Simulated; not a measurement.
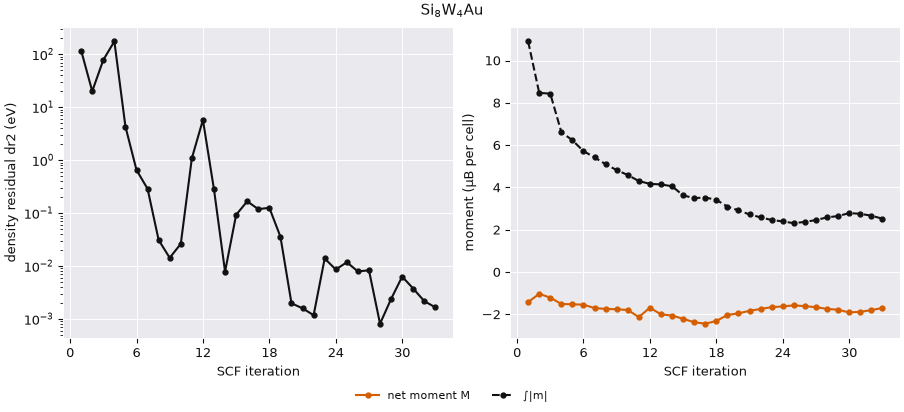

The plot shows the SCF iterations of a calculation: density residual dr2, magnetic moments. dr2 is the charge part; the magnetisation has a residual of its own.

Si8W4Au (slab, 13 atoms in the cell), run with an electronic-structure code.

```
crystal:
  lattice:
    - [4.5290183165, 0.0, 0.0]
    - [-2.2645091583, 3.9078662618, 0.0]
    - [0.0, 0.0, 25.7935274748]
  atoms:
    - { symbol: Si, position: [0.1655010553, 0.3310021106, 0.3295400371], spin: 0.5 }
    - { symbol: Si, position: [0.8344989447, 0.6689978894, 0.3295400371], spin: 4.0 }
    - { symbol: W, position: [0.5, 0.0, 0.3295400371], spin: -1.0 }
    - { symbol: Si, position: [0.6655010553, 0.3310021106, 0.417333735], spin: 2.0 }
    - { symbol: Si, position: [0.3344989447, 0.6689978894, 0.417333735], spin: 1.0 }
    - { symbol: W, position: [0.0, 0.0, 0.417333735], spin: -2.0 }
    - { symbol: Si, position: [0.166012576, 0.3320251519, 0.5057372137], spin: 2.0 }
    - { symbol: Si, position: [0.833987424, 0.6679748481, 0.5057372137], spin: 4.0 }
    - { symbol: W, position: [0.5, 0.0, 0.5038736388], spin: 4.0 }
    - { symbol: Si, position: [0.6614332966, 0.3228665932, 0.5945089737], spin: -4.0 }
    - { symbol: Si, position: [0.3385667034, 0.6771334068, 0.5945089737], spin: 0.5 }
    - { symbol: W, position: [0.0, 0.0, 0.5880120847], spin: -4.0 }
    - { symbol: Au, position: [0.6614332966, 0.8228665932, 0.6764356074], spin: -4.0 }
basis:
  ecutwfc: 420
kpoints:
  mp_grid: { grid: [7, 7, 1] }
hamiltonian:
  xc: pbesol
  dispersion: d3bjatm
  hubbard: { sites: [{ species: W, l: d, u_eff: 5.0 }], double_counting: fll }
scf:
  occupations: { method: gaussian, width: 0.1 }
output:
  forces: true
  eigenvalues: true
efield:
  axis: 3
  dipole_correction: true
  ramp_width: 0.04
magnetization:
  spin_polarized: true
```

Run as:
```bash
dft run input.yaml --threads 2 --pin off --max-ram 5120MiB --backend cpu --events-out ev --progress --plain --runs-dir out
```

Q: How did this run end?

A: It was still iterating, at step 33, when the time limit ended it. The residual comes down slowly and unevenly, and has reached only 1.7 × 10⁻³ when the run stops. The program keeps the magnetisation out of the quasi-Newton mixer until iteration 10 and then restarts the mixer with it.

Q: How do the moments develop?

A: The net moment goes from −1.4 to −1.7 μB per cell, with excursions between −2.4 and −1.0 on the way, though in an unconverged run this needn't be final.

Time and hardware: the run behind this (13 atoms in its input) was stopped at its time limit after 4 min of wall time on 2 threads of Arm Neoverse V2, with a peak memory of 2 GiB. The host was shared with other jobs. The program was a development build.
